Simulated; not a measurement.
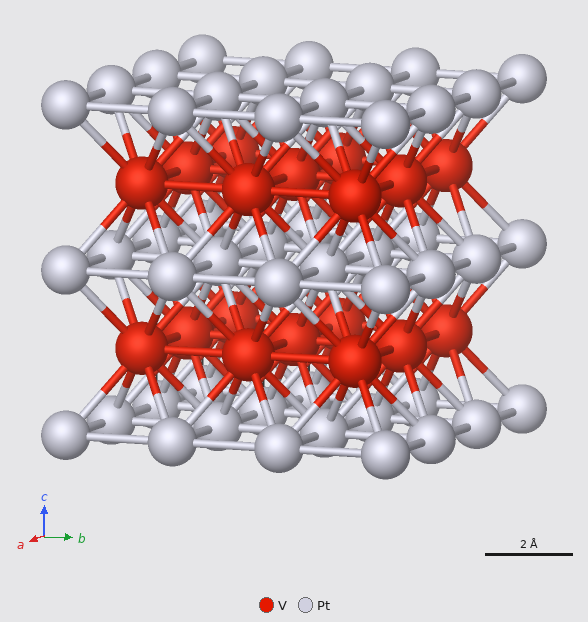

*The input geometry (ball-and-stick view of the cell of the calculation, repeated 3 × 3 × 2, seen slightly off an axis).*

**Single-point calculation of VPt**

The run: single-point calculation of VPt (P4/mmm, 2 atoms in the cell). Method and program: DFT, LDA, PAW with the program's default frozen-core files, scalar-relativistic, spin-polarised.

The structure derives from an entry of the Crystallography Open Database. It belongs to a series of runs on one base structure; here: total moment held at 0 μB, PAW files.

## Output
```
Warning: output.stress: scf.convergence.dr2_threshold = 1e-7 eV (the SCF's general default) is looser than the 2e-10 eV advised for a printed stress (1e-10 eV for each atom of the cell: 2). What an SCF threshold leaves in a stress goes as its square root, and in the free energy as the threshold itself, and one threshold admits the most on a small cell: of the crystals measured, under no hybrid functional and no lock of the moments, on runs that ended without the residual-converged pass, on stresses that held no estimate of that error, the worst erred by over 100 MPa in a component at 1e-7 eV an atom and by under 5 at 1e-10. Set scf.convergence.dr2_threshold to 2e-10 eV or tighter. The threshold is an SCF's pass mark: one that does not reach it within its budget of iterations ends unconverged, or closes short of it on a stop that the run arms, and scf.convergence.dr2_threshold's page says what that costs each kind of run
Engine: dft, aarch64-unknown-linux-gnu
Pseudopotentials: kind: paw
Pseudopotential: V, paw, valence charge 13, recommended cutoff 420 eV (normal), V.paw
Pseudopotential: Pt, paw, valence charge 18, recommended cutoff 420 eV (normal), Pt.paw
Functional definition: SPW92
  exchange = slater_x
  correlation = pw_c
Crystal: 2 atoms, lattice volume = 28.161 Å³
Basis set: ecut = 420 eV, 545 PW (Γ)
Bands: 20, of which v1, the nominal top of the filled ones, is band 16 counted from 1 (15 counted from 0)
Symmetry: 16 space group operations
Space group: P4/mmm (ITA 123), of the structure as read, at distance tolerance 3.0e-5 Å
k-points: 140 of 1296
Non-local potential: V, projectors of the file, l = 0: 3, l = 1: 2, l = 2: 3, l = 3: 1
Non-local potential: Pt, projectors of the file, l = 0: 3, l = 1: 2, l = 2: 2, l = 3: 1
PAW form: soft (Blöchl's): semilocal exchange-correlation on the pseudo side does not see the compensation charge
PAW frozen core: V, regenerated for the run's functional, and the local potential with it (the file was generated under x = pbe(κ = 0.804, μ = 0.2195149727645171), c = pbe(β = 0.06672455060314922))
PAW frozen core: Pt, regenerated for the run's functional, and the local potential with it (the file was generated under x = pbe(κ = 0.804, μ = 0.2195149727645171), c = pbe(β = 0.06672455060314922))
PAW one-centre angular grid: V, 590 points (default); XC on 64 Gauss nodes
PAW one-centre angular grid: Pt, 590 points (default); XC on 64 Gauss nodes
Initial density: superposition of atomic densities (chi_scale 0.1, normalization cell, long waves kept (reshape's long-wave potential 0.00 eV rms))
Initial wavefunctions: pseudopotential atomic-orbital guess
Functional: x = slater, c = lda
SCF iter   1: F=—  HF=-15117.326588 eV  |F-HF|=—  |Δ(HF+E_count)|=         —  Δρ=2.74e-1 (↑2.74e-1 ↓2.74e-1)  dr2=1.61e2  dr2_m=0.00e0  M=0.000 μB ∫|m|=0.000 μB  β_m=0.30  ethr=3.10e-3  ⟨swp⟩=4.1  Hψ=10374  notcnv=0
preconditioner: auto → none  [metal: Δε(μ)=0.002 eV  Ē_g=5.231 eV  σ=0.100 eV  W_gap=0.00  n_scr=6 (ndim 8)  ℏωp=27.1 eV  f_vac=0.000  D(μ)=1.74/eV (n_scr^D=20)  sad-step TF]
SCF iter   2: F=—  HF=-15108.646484 eV  |F-HF|=—  |Δ(HF+E_count)|=    8.68e0  Δρ=9.61e-2 (↑9.61e-2 ↓9.61e-2)  dr2=9.04e0  dr2_m=0.00e0  M=0.000 μB ∫|m|=0.000 μB  β_m=0.27  ethr=3.10e-3  ⟨swp⟩=3.4  Hψ=7170  notcnv=0  defer=1
SCF iter   3: F=—  HF=-15107.150381 eV  |F-HF|=—  |Δ(HF+E_count)|=    1.50e0  Δρ=5.75e-2 (↑5.75e-2 ↓5.75e-2)  dr2=3.98e0  dr2_m=0.00e0  M=0.000 μB ∫|m|=0.000 μB  β_m=0.33  ethr=3.10e-3  ⟨swp⟩=2.1  Hψ=6007  notcnv=0
SCF iter   4: F=—  HF=-15106.624781 eV  |F-HF|=—  |Δ(HF+E_count)|=   5.26e-1  Δρ=1.54e-2 (↑1.54e-2 ↓1.54e-2)  dr2=3.39e-1  dr2_m=0.00e0  M=0.000 μB ∫|m|=0.000 μB  β_m=0.46  ethr=3.10e-3  ⟨swp⟩=2.1  Hψ=5531  notcnv=0
SCF iter   5: F=—  HF=-15106.601928 eV  |F-HF|=—  |Δ(HF+E_count)|=   2.29e-2  Δρ=3.41e-3 (↑3.41e-3 ↓3.41e-3)  dr2=3.38e-3  dr2_m=0.00e0  M=0.000 μB ∫|m|=0.000 μB  β_m=0.53  ethr=1.09e-3  ⟨swp⟩=2.0  Hψ=3854  notcnv=0
SCF iter   6: F=—  HF=-15106.601763 eV  |F-HF|=—  |Δ(HF+E_count)|=   1.65e-4  Δρ=1.65e-3 (↑1.65e-3 ↓1.65e-3)  dr2=5.12e-3  dr2_m=0.00e0  M=0.000 μB ∫|m|=0.000 μB  β_m=0.53  ethr=1.09e-5  ⟨swp⟩=2.2  Hψ=5362  notcnv=0
SCF iter   7: F=—  HF=-15106.601201 eV  |F-HF|=—  |Δ(HF+E_count)|=   5.62e-4  Δρ=3.11e-4 (↑3.11e-4 ↓3.11e-4)  dr2=2.04e-4  dr2_m=0.00e0  M=0.000 μB ∫|m|=0.000 μB  β_m=0.76  ethr=1.09e-5  ⟨swp⟩=1.8  Hψ=2974  notcnv=0
SCF iter   8: F=—  HF=-15106.601173 eV  |F-HF|=—  |Δ(HF+E_count)|=   2.81e-5  Δρ=1.13e-4 (↑1.13e-4 ↓1.13e-4)  dr2=1.91e-5  dr2_m=0.00e0  M=0.000 μB ∫|m|=0.000 μB  β_m=0.73  ethr=6.59e-7  ⟨swp⟩=1.0  Hψ=2813  notcnv=0
SCF iter   9: F=—  HF=-15106.601172 eV  |F-HF|=—  |Δ(HF+E_count)|=   1.04e-6  Δρ=1.60e-5 (↑1.60e-5 ↓1.60e-5)  dr2=2.54e-7  dr2_m=0.00e0  M=0.000 μB ∫|m|=0.000 μB  β_m=0.86  ethr=6.18e-8  ⟨swp⟩=1.9  Hψ=3018  notcnv=0
SCF iter  10: F=-15106.601171 eV  HF=-15106.601171 eV  |F-HF|=2.33e-8  |Δ(HF+E_count)|=   3.97e-8  Δρ=4.30e-6 (↑4.30e-6 ↓4.30e-6)  dr2=2.43e-8  dr2_m=0.00e0  M=0.000 μB ∫|m|=0.000 μB  ethr=3.23e-10  ⟨swp⟩=4.8  Hψ=11096  notcnv=0
SCF 1 converged in 10 iterations: F = -15106.601171 eV  dr2 = 2.43e-8
  greatest PAW one-centre occupation: 1.000 electrons in one spin orbital (limit 2), on the Pt atom at site 1 (counted from 0), in its partial waves of l = 0
```

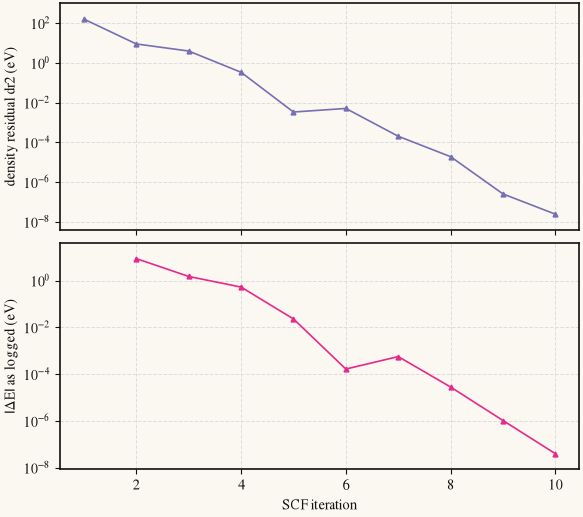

*Convergence of the self-consistent field: density residual dr2 and size of the energy change against the SCF iteration.*

The residual falls almost steadily, with no more than small rises.

```
SCF converged after 10 iterations
Stability checked in part: among states of this total moment the steps that led to this state did not find it unstable. No probe was made; neither looks for a lower state of another moment (fixed_total_moment; see scf.lower_state_search)
Magnetization: 0.0000 μB (15.5000 up, 15.5000 down)
Absolute magnetization: 0.0000 μB (∫|ρ↑−ρ↓|)
Spin contamination: 0.0000 ħ² per cell (⟨S²⟩ above its minimum at these occupations)
Per-site moments (μB) at R_I (Å): [(0.0, 1.11130669497375), (0.0, 1.11130669497375)]
Free energy (F): -15106.601171 eV
Harris-Foulkes:  -15106.601171 eV  (|F-HF|=2.33e-8)
Internal energy: -15106.550941 eV  (E = F + TS)
E sigma→0 (E₀):  -15106.576056 eV
Entropy (-TS):   -0.050230 eV (-25.115 meV/atom)
Fermi energy:    20.672655 (↑ 20.672655, ↓ 20.672655) eV
--- Per-component energies (eV) ---
  E_band       = -288.458248
  E_kinetic    = 974.209375
  E_local      = -2386.821323  (includes V_loc(G=0)·N_el)
  E_nonlocal   = 163.042192
  E_hartree    = 961.323433
  E_xc         = -391.009486
  E_vxc        = -469.275154  (∫ρ·V_xc dr)
  E_paw        = -10238.109756  (= ΣΔE_a)
  E_vpaw       = -492.260443  (= ΣTr[D̂ρ^β])
  E_aug_tail   = 0.000394  (compensation charges beyond the density's cutoff)
  E_ewald      = -4189.995790
  E_core_change = 0.810019  (= ΣΔE_core)
  E_smearing   = -0.050230  (= −TS)
  E_closure    = 0.000000  (closes the sum)
  Σ components = -15106.601171   (vs F -15106.601171, Δ=0.00e0)
--- Forces (eV/Å), atoms counted from 1 ---
  atom   1  V      0.00000000     0.00000000     0.00000000
  atom   2  Pt    -0.00000000     0.00000000     0.00000000
  max |Σ_I F_I| component: 6.51e-30 eV/Å
--- Stress (GPa, compression-positive) ---
      -11.605325       0.000000       0.000000
        0.000000     -11.605325       0.000000
        0.000000       0.000000     -10.405065
  P = ⅓ Tr σ = -11.2052 GPa (-112.052 kbar)
--- Band table (eV; the first three rows and the last of 280) ---
  k-point 0 ↑: bands = ["-78.6421", "-43.1254", "-32.7244", "-32.5893", "-32.5893", "-17.4147", "-16.9726", "-16.9726", "11.1742", "14.0871", "14.2579", "17.7008", "17.7008", "19.4114", "19.5099", "20.8033", "22.6781", "22.8494", "22.8494", "22.8937"]
  k-point 1 ↑: bands = ["-78.6421", "-43.1256", "-32.7239", "-32.5892", "-32.5892", "-17.4180", "-16.9729", "-16.9729", "11.3060", "14.1147", "14.3445", "17.7495", "17.7495", "19.4236", "19.4420", "20.6215", "22.1479", "22.6943", "22.6943", "22.8739"]
  k-point 2 ↑: bands = ["-78.6421", "-43.1261", "-32.7228", "-32.5891", "-32.5891", "-17.4265", "-16.9736", "-16.9736", "11.6686", "14.1871", "14.6014", "17.8828", "17.8828", "19.2698", "19.4552", "19.8864", "21.2589", "22.3100", "22.3100", "22.8233"]
  k-point 139 ↓: bands = ["-78.6086", "-43.0114", "-32.8939", "-32.8939", "-32.6586", "-17.3697", "-17.3697", "-17.3351", "14.1650", "15.6166", "15.6166", "17.4711", "18.6554", "19.0110", "19.0110", "20.9971", "21.6155", "23.7325", "28.3126", "28.3126"]
```

The run was set up as follows.

## Input file
```yaml
crystal:
  lattice:
    - [2.6940768363, 0.0, 0.0]
    - [0.0, 2.6940768363, 0.0]
    - [0.0, 0.0, 3.88]
  atoms:
    - { symbol: V, position: [0.5, 0.5, 0.5] }
    - { symbol: Pt, position: [0.0, 0.0, 0.0] }
magnetization:
  spin_polarized: true
  initial_magnetization: 0.0
  spin_locking: { lock_magnetization: hard }
kpoints:
  mp_grid: { grid: [12, 12, 9] }
scf:
  occupations: { method: fermi_dirac, width: 0.1 }
  lower_state_search: "off"
hamiltonian:
  xc: lda
  pseudopotentials: { kind: paw }
output:
  forces: true
  stress: true
  eigenvalues: true
```

Command:
```bash
dft run input.yaml --threads 1 --pin off --max-ram 3072MiB --backend cpu --events-out ev --progress --plain --runs-dir out
```

## Key numbers

```tsv
quantity	value
outcome	converged
space group (tolerance 0.01 Å)	P4/mmm (123)
electrons treated	31
free energy	−15106.6012 eV
Fermi energy	20.673 eV
net moment of the cell	0.00 μB
integrated absolute moment	0.00 μB
pressure	−11.21 GPa
largest force (length of the vector)	under 0.001 eV/Å
hardware	1 thread of Arm Neoverse V1, 24 GiB of memory available, shared host
wall time	5.4 s
peak memory	0.37 GiB
```

## Notes

The program warns: the SCF threshold is looser than advised for the printed stress. Spin–orbit coupling is left out, which matters for Pt. The cell is under a tension of 11.2 GPa at this level, so it is not at its equilibrium volume.
